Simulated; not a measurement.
# NiAgO2 (P6_3/mmc): from the first guess to the electronic structure, part 2 of 2

Aim: bring NiAgO2 (P6_3/mmc) to zero pressure, then compute its bands, density of states and charges.

DFT PBE, scalar-relativistic, plane waves, PAW. Earlier steps stand in the parts before. Spin polarisation is switched off on purpose; where the compound carries moments, volume, stiffness and gap are then not the real material's.

**3. The cell, before and after**

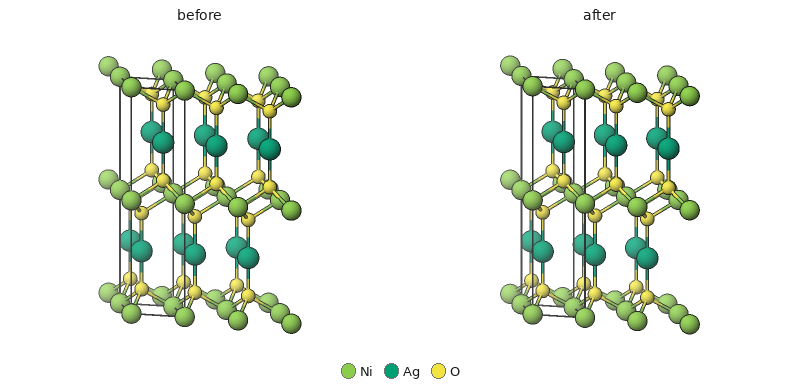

The structure before (left) and after (right), at one scale.

The cell before and after:

| cell as typed | before | after | change |
| --- | --- | --- | --- |
| a (Å) | 2.999 | 2.944 | -1.9 % |
| b (Å) | 2.999 | 2.944 | -1.9 % |
| c (Å) | 12.315 | 12.415 | +0.8 % |
| volume (Å³/atom) | 11.992 | 11.645 | -2.9 % |
| shortest distance (Å) | 2.004 | 1.956 | -2.4 % |
| space group | P6_3/mmc | P6_3/mmc | same |

**4. Bands and density of states at the final cell**

input.yaml

```yaml
crystal:
  lattice:
    - [2.9435623409, 0.0, 0.0]
    - [-1.4717811704, 2.5491997649, 0.0]
    - [0.0, 0.0, 12.4146780583]
  atoms:
    - { symbol: Ni, position: [0.0, 0.0, 0.5] }
    - { symbol: Ni, position: [0.0, 0.0, 0.0] }
    - { symbol: Ag, position: [0.6666666667, 0.3333333333, 0.75] }
    - { symbol: Ag, position: [0.3333333333, 0.6666666667, 0.25] }
    - { symbol: O, position: [0.3333333333, 0.6666666667, 0.4219793913] }
    - { symbol: O, position: [0.6666666667, 0.3333333333, 0.9219793913] }
    - { symbol: O, position: [0.6666666667, 0.3333333333, 0.5780206087] }
    - { symbol: O, position: [0.3333333333, 0.6666666667, 0.0780206087] }
basis:
  ecutwfc: 420
  ecutrho_ratio: 4
kpoints:
  mp_grid: { grid: [12, 12, 4] }
  band_path:
    path:
      - [[0.0, 0.0, 0.0], [0.5, 0.0, 0.0], [0.33333333, 0.33333333, 0.0], [0.0, 0.0, 0.0], [0.0, 0.0, 0.5], [0.5, 0.0, 0.5], [0.33333333, 0.33333333, 0.5], [0.0, 0.0, 0.5]]
      - [[0.5, 0.0, 0.5], [0.5, 0.0, 0.0]]
      - [[0.33333333, 0.33333333, 0.5], [0.33333333, 0.33333333, 0.0]]
    npoints: 14
hamiltonian:
  xc: pbe
scf:
  occupations: { method: gaussian, width: 0.05 }
  n_extra_bands: 29
output:
  forces: true
  stress: true
  eigenvalues: true
  populations: true
  dos: { projected: true, de: 0.02, nscf_kmesh: { grid: [18, 18, 6] } }
  bader: true
```

Started as:

```
$ dft run input.yaml --threads 2 --pin off --max-ram 5120MiB --backend cpu --events-out ev --progress --plain --runs-dir out
```

Output:

```text
Warning: RAYON_NUM_THREADS=2 ignored (pool sized by the plan → 2); use --threads N
scf.n_extra_bands = 29 over 49 filled bands (N_el = 98.0): the run solves 78 bands
Engine: dft, aarch64-unknown-linux-gnu
Pseudopotentials: kind: paw
Pseudopotential: Ni, paw, valence charge 18, recommended cutoff 420 eV (normal), Ni.paw
Pseudopotential: Ag, paw, valence charge 19, recommended cutoff 420 eV (normal), Ag.paw
Pseudopotential: O, paw, valence charge 6, recommended cutoff 420 eV (normal), O.paw
Functional definition: PBE
  parameter kappa = 0.804
  parameter beta = 0.06672455060314922
  exchange = pbe_x(kappa = kappa, mu = beta*pi^2/3)
  correlation = pbe_c(beta = beta)
Crystal: 8 atoms, lattice volume = 93.156 Å³
Basis set: ecut = 420 eV, 1817 PW (Γ), exchange–correlation on 40×40×180 points (8 copies of the dense FFT grid, shifted against one another)
Bands: 78, of which v1, the nominal top of the filled ones, is band 49 counted from 1 (48 counted from 0)
Symmetry: 24 space group operations
Space group: P63/mmc (ITA 194), of the structure as read, at distance tolerance 4.5e-5 Å
k-points: 57 of 576
Non-local potential: Ni, projectors of the file, l = 0: 3, l = 1: 2, l = 2: 3, l = 3: 1
Non-local potential: Ag, projectors of the file, l = 0: 3, l = 1: 2, l = 2: 2, l = 3: 1
Non-local potential: O, projectors of the file, l = 0: 2, l = 1: 2, l = 2: 1
PAW form: soft (Blöchl's): semilocal exchange-correlation on the pseudo side does not see the compensation charge
PAW one-centre angular grid: Ni, 590 points (default); XC on 64 Gauss nodes
PAW one-centre angular grid: Ag, 590 points (default); XC on 64 Gauss nodes
PAW one-centre angular grid: O, 110 points (default); XC on 64 Gauss nodes
Initial density: superposition of atomic densities (neutral atoms: chi_scale 0, normalization atom), corrected by the library's trained network
Initial wavefunctions: pseudopotential atomic-orbital guess
Functional: x = pbe(κ = 0.804, μ = 0.2195149727645171), c = pbe(β = 0.06672455060314922)
SCF iter   1: F=—  HF=-29124.922460 eV  |F-HF|=—  |Δ(HF+E_count)|=         —  Δρ=4.94e-3  dr2=8.01e-3  ethr=1.77e-3  ⟨swp⟩=5.5  Hψ=16961  notcnv=0  defer=441
preconditioner: auto → LDOS  [metal: Δε(μ)=0.020 eV  Ē_g=18.245 eV  σ=0.050 eV  W_gap=0.22  n_scr=40 (ndim 8)  ℏωp=31.3 eV  f_vac=0.027  D(μ)=5.73/eV (n_scr^D=66)  β→1.0]
SCF iter   2: F=—  HF=-29124.923514 eV  |F-HF|=—  |Δ(HF+E_count)|=   1.05e-3  Δρ=1.74e-3  dr2=1.14e-3  ethr=8.18e-6  ⟨swp⟩=2.1  Hψ=7927  notcnv=0  defer=932
SCF iter   3: F=—  HF=-29124.923435 eV  |F-HF|=—  |Δ(HF+E_count)|=   7.93e-5  Δρ=1.56e-3  dr2=1.45e-3  ethr=1.16e-6  ⟨swp⟩=2.0  Hψ=5924  notcnv=0  defer=932
SCF iter   4: F=—  HF=-29124.923230 eV  |F-HF|=—  |Δ(HF+E_count)|=   2.05e-4  Δρ=5.84e-4  dr2=2.47e-4  ethr=1.16e-6  ⟨swp⟩=2.8  Hψ=5549  notcnv=0  defer=932
SCF iter   5: F=—  HF=-29124.923220 eV  |F-HF|=—  |Δ(HF+E_count)|=   9.50e-6  Δρ=3.28e-4  dr2=8.19e-5  ethr=2.52e-7  ⟨swp⟩=2.2  Hψ=4059  notcnv=0  defer=932
SCF iter   6: F=—  HF=-29124.923367 eV  |F-HF|=—  |Δ(HF+E_count)|=   1.46e-4  Δρ=9.10e-5  dr2=6.71e-6  ethr=8.36e-8  ⟨swp⟩=2.1  Hψ=4241  notcnv=0  defer=932
SCF iter   7: F=—  HF=-29124.923367 eV  |F-HF|=—  |Δ(HF+E_count)|=   9.54e-8  Δρ=1.62e-5  dr2=2.92e-7  ethr=6.85e-9  ⟨swp⟩=2.0  Hψ=3488  notcnv=0  defer=932
SCF iter   8: F=-29124.923367 eV  HF=-29124.923367 eV  |F-HF|=2.78e-8  |Δ(HF+E_count)|=   2.41e-8  Δρ=6.22e-6  dr2=2.80e-8  ethr=1.02e-10  ⟨swp⟩=11.1  Hψ=24446  notcnv=0
SCF 1 converged in 8 iterations: F = -29124.923367 eV  dr2 = 2.80e-8
NSCF: frozen V_eff on 129 k-points
NSCF: frozen V_eff on 148 k-points
SCF converged after 8 iterations
Free energy (F): -29124.923367 eV
Harris-Foulkes:  -29124.923367 eV  (|F-HF|=2.78e-8)
Internal energy: -29124.916107 eV  (E = F + TS)
E sigma→0 (E₀):  -29124.919737 eV
Entropy (-TS):   -0.007260 eV (-0.907 meV/atom)
Fermi energy:    12.746292 eV
--- Per-component energies (eV) ---
  E_band       = -1362.274544
  E_kinetic    = 2301.061392
  E_local      = -14811.719539  (includes V_loc(G=0)·N_el)
  E_nonlocal   = 1621.953634
  E_hartree    = 6291.035444
  E_xc         = -828.811064
  E_vxc        = -1057.657073  (∫ρ·V_xc dr)
  E_paw        = -11685.834119  (= ΣΔE_a)
  E_vpaw       = -1997.982593  (= ΣTr[D̂ρ^β])
  E_aug_tail   = 0.011095  (compensation charges beyond the density's cutoff)
  E_ewald      = -12012.612948
  E_smearing   = -0.007260  (= −TS)
  E_closure    = -0.000000  (closes the sum)
  Σ components = -29124.923367   (vs F -29124.923367, Δ=0.00e0)
--- Forces (eV/Å), atoms counted from 1 ---
  atom   1  Ni     0.00000000     0.00000000     0.00000000
  atom   2  Ni     0.00000000     0.00000000     0.00000000
  atom   3  Ag    -0.00000000     0.00000000     0.00000000
  atom   4  Ag     0.00000000    -0.00000000     0.00000000
  atom   5  O      0.00000000     0.00000000     0.00042497
  atom   6  O     -0.00000000     0.00000000     0.00042497
  atom   7  O     -0.00000000     0.00000000    -0.00042497
  atom   8  O      0.00000000    -0.00000000    -0.00042497
  max |Σ_I F_I| component: 8.10e-18 eV/Å
--- Stress (GPa, compression-positive) ---
       -0.014872      -0.000000       0.000000
        0.000000      -0.014872       0.000000
        0.000000       0.000000       0.016351
  P = ⅓ Tr σ = -0.0045 GPa (-0.045 kbar)
--- Band table (eV; the first three rows and the last of 57) ---
  k-point 0: bands = ["-91.5834", "-91.5834", "-79.1577", "-79.1577", "-51.9976", "-51.9976", "-51.9976", "-51.9976", "-51.8687", "-51.8686", "-42.6683", "-42.6683", "-42.5791", "-42.5791", "-42.5791", "-42.5791", "-7.5872", "-7.5058", "-6.0363", "-5.9028", "4.8235", "5.8464", "6.8276", "6.8510", "6.8510", "6.8605", "6.9435", "6.9435", "7.1983", "8.2746", "8.2746", "8.2757", "8.2757", "8.7499", "8.7499", "9.0293", "9.2261", "9.2261", "10.0672", "10.0672", "10.3305", "10.3305", "10.3340", "10.3340", "10.5780", "10.5780", "10.7595", "11.3006", "13.4278", "13.5000", "13.5000", "13.6260", "13.6260", "14.5709", "16.8573", "18.3164", "20.3328", "21.1371", "23.1661", "23.4972", "29.0533", "29.1373", "29.1373", "29.1508", "29.2360", "29.2360", "30.3207", "32.2218", "32.2218", "32.3488", "32.3488", "33.0447", "33.0447", "33.0474", "33.1368", "33.3450", "33.3450", "33.8184"]
  k-point 1: bands = ["-91.5834", "-91.5834", "-79.1577", "-79.1577", "-51.9976", "-51.9976", "-51.9976", "-51.9976", "-51.8687", "-51.8686", "-42.6683", "-42.6683", "-42.5791", "-42.5791", "-42.5791", "-42.5791", "-7.5760", "-7.5185", "-6.0160", "-5.9217", "4.9236", "5.5978", "6.8530", "6.8611", "6.8636", "6.8636", "6.9288", "6.9288", "7.5069", "8.2748", "8.2748", "8.2756", "8.2756", "8.7417", "8.8055", "8.8055", "9.1320", "9.1320", "10.1646", "10.1646", "10.3294", "10.3294", "10.3357", "10.3357", "10.5193", "10.5193", "10.9086", "11.2626", "13.5196", "13.5196", "13.5536", "13.6087", "13.6087", "14.3416", "17.1139", "18.1169", "20.4533", "21.0109", "23.2425", "23.4725", "29.0668", "29.1361", "29.1514", "29.1514", "29.2205", "29.2205", "30.5181", "32.0287", "32.2541", "32.2541", "32.3511", "32.3511", "33.0603", "33.0603", "33.2793", "33.2793", "33.7743", "33.8549"]
  k-point 2: bands = ["-91.5834", "-91.5834", "-79.1577", "-79.1577", "-51.9976", "-51.9976", "-51.9976", "-51.9976", "-51.8686", "-51.8686", "-42.6683", "-42.6683", "-42.5791", "-42.5791", "-42.5791", "-42.5791", "-7.5480", "-7.5480", "-5.9682", "-5.9682", "5.2055", "5.2055", "6.8613", "6.8613", "6.8951", "6.8951", "6.8951", "6.8951", "8.1326", "8.1326", "8.2752", "8.2752", "8.2752", "8.2752", "8.9525", "8.9525", "8.9525", "8.9525", "10.3163", "10.3163", "10.3163", "10.3163", "10.3746", "10.3746", "10.3746", "10.3746", "11.1327", "11.1327", "13.5652", "13.5652", "13.5652", "13.5652", "13.9028", "13.9028", "17.6391", "17.6391", "20.7287", "20.7287", "23.3823", "23.3823", "29.1005", "29.1005", "29.1848", "29.1848", "29.1848", "29.1848", "31.1059", "31.1059", "32.3195", "32.3195", "32.3195", "32.3195", "33.1452", "33.1452", "33.1452", "33.1452", "33.9023", "33.9023"]
  k-point 56: bands = ["-91.5811", "-91.5811", "-79.1480", "-79.1480", "-52.0166", "-52.0166", "-52.0166", "-52.0166", "-51.8645", "-51.8645", "-42.6557", "-42.6557", "-42.6491", "-42.6491", "-42.6490", "-42.6490", "-6.0967", "-6.0967", "-5.9987", "-5.9987", "5.8550", "5.8550", "6.3329", "6.3329", "6.3780", "6.3780", "6.7932", "6.7932", "7.6795", "7.6795", "7.9698", "7.9698", "8.4531", "8.4531", "8.5133", "8.5133", "8.7294", "8.7294", "9.4378", "9.4378", "10.2739", "10.2739", "10.5224", "10.5224", "11.0861", "11.0861", "11.5315", "11.5315", "12.7833", "12.7833", "13.0614", "13.0614", "18.2676", "18.2676", "18.3409", "18.3409", "20.4156", "20.4156", "23.8128", "23.8128", "24.7846", "24.7846", "24.9291", "24.9291", "25.5985", "25.5985", "27.2249", "27.2249", "28.6067", "28.6067", "28.6611", "28.6611", "30.6546", "30.6546", "34.1566", "34.1566", "34.8006", "34.8006"]
--- Löwdin populations: 8 sites ---
  site symbol       q [e]
     0     Ni     16.8360
     1     Ni     16.8360
     2     Ag     18.4829
     3     Ag     18.4829
     4      O      6.7492
     5      O      6.7492
     6      O      6.7492
     7      O      6.7492
  spilling = 0.003730 (of n_electrons = 98.000000)
--- Bader charges: 8 sites ---
  site symbol  charge [e]  shift [e]
     0     Ni      1.3038     0.0107
     1     Ni      1.3038     0.0107
     2     Ag      0.4519     0.0007
     3     Ag      0.4519     0.0007
     4      O     -0.8778     0.0050
     5      O     -0.8779     0.0050
     6      O     -0.8779     0.0050
     7      O     -0.8778     0.0050
  estimated error of the sums over rays = 3.2e-4 e
```

Wall time 70 s (2 threads of Arm Neoverse V2, shared host); peak memory 0.84 GiB.

This gives: volume 11.645 Å³/atom, pressure 0.00 GPa, a metal on this mesh.

Band energies at the corners of the path (eV from the Fermi level), the three nearest on each side:

| point | filled | empty |
| --- | --- | --- |
| Γ | -2.17 -1.99 -1.45 | 0.68 0.75 0.75 |
| M | -1.74 -1.57 -1.48 | 0.09 0.33 0.62 |
| K | -1.64 -1.25 -1.25 | 0.18 0.18 0.19 |
| A | -2.37 -1.61 -1.61 | 0.82 0.82 0.82 |
| L | -1.90 -1.54 -1.54 | 0.23 0.23 0.70 |
| H | -1.66 -1.22 -1.22 | 0.04 0.04 0.32 |

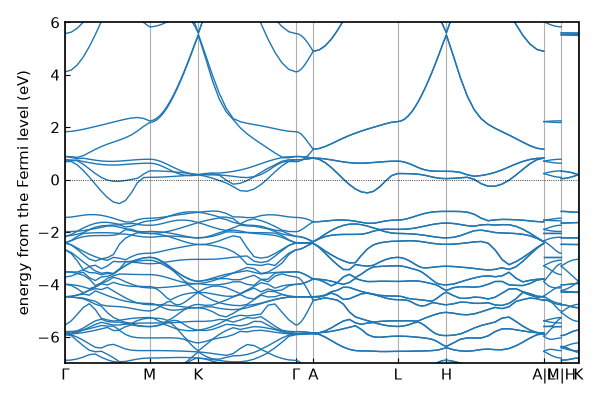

Bands along the path. Levels are joined in order of energy over 14 intervals a leg, so crossings can look like kinks. Deeper bands lie below the window.

The density of states, summed over windows 1 eV wide (Fermi level at zero):

| from | to | total | O 2p | Ag 4d | Ni 3d |
| --- | --- | --- | --- | --- | --- |
| -7 | -6 | 5.54 | 3.70 | 0.72 | 0.81 |
| -6 | -5 | 10.42 | 4.13 | 3.79 | 1.94 |
| -5 | -4 | 9.46 | 3.54 | 4.71 | 0.90 |
| -4 | -3 | 11.63 | 2.59 | 7.61 | 1.13 |
| -3 | -2 | 5.53 | 1.17 | 1.26 | 2.88 |
| -2 | -1 | 10.39 | 1.83 | 0.77 | 7.39 |
| -1 | 0 | 1.70 | 0.45 | 0.06 | 0.92 |
| 0 | 1 | 6.33 | 2.67 | 0.17 | 3.18 |
| 1 | 2 | 1.22 | 0.41 | 0.17 | 0.08 |
| 2 | 3 | 2.06 | 0.45 | 0.14 | 0.10 |
| 3 | 4 | 0.48 | 0.03 | 0.01 | 0.01 |
| 4 | 5 | 0.27 | 0.01 | 0.00 | 0.00 |
| 5 | 6 | 0.35 | 0.02 | 0.00 | 0.00 |

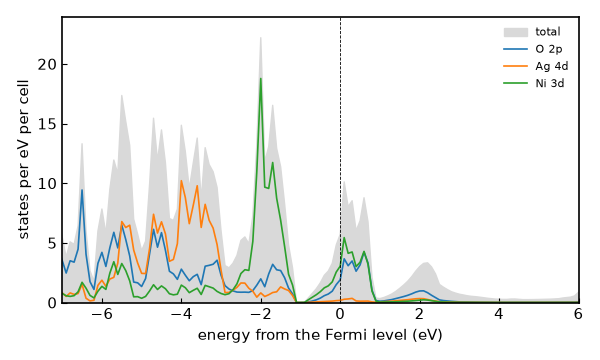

Total and projected density of states, in bins of 0.1 eV; the range shown is -7 to 6 eV.

The projection uses the shells of the potentials' files: it has no valence p orbitals on Ni, Ag, so such weight is missing from the shares.

**5. Summary of results**

This closing draws on all 2 parts. Changes of volume or cell count from the first structure of part 1.

```
                 quantity                                                                        value
              space group                                                           P6_3/mmc (No. 194)
        conventional cell  a = 2.944 Å, b = 2.944 Å, c = 12.415 Å, α = 90.00°, β = 90.00°, γ = 120.00°
                   volume                                                               11.645 Å³/atom
                 pressure                                                                     0.00 GPa
                      gap                                                                 none (metal)
states at the Fermi level                                                      about 6 per eV per cell
            Bader charges                                                Ni +1.30; Ag +0.45; O -0.88 e
```

From the first run shown, the volume went from 11.99 to 11.64 Å³/atom (-2.9 %) in one relaxation, where the pressure is zero within 0.01 GPa. It comes out metallic; the largest share of the states at the Fermi level is Ni 3d (54 % of the projected weight, then O 2p with 35 %). Ni gives up the most charge, +1.30 e by Bader's partition. Against the measured lattice constant a of NiAgO2, 2.93919 Å (300 K; powder; “Orbital degeneracy removed by charge order in triangular antiferromagnet AgNiO2”, 2007, arxiv:0705.0668), the calculated 2.944 Å is off by +0.1 %. The calculation is for 0 K without zero-point motion. Spin polarisation wasn't allowed in this run.
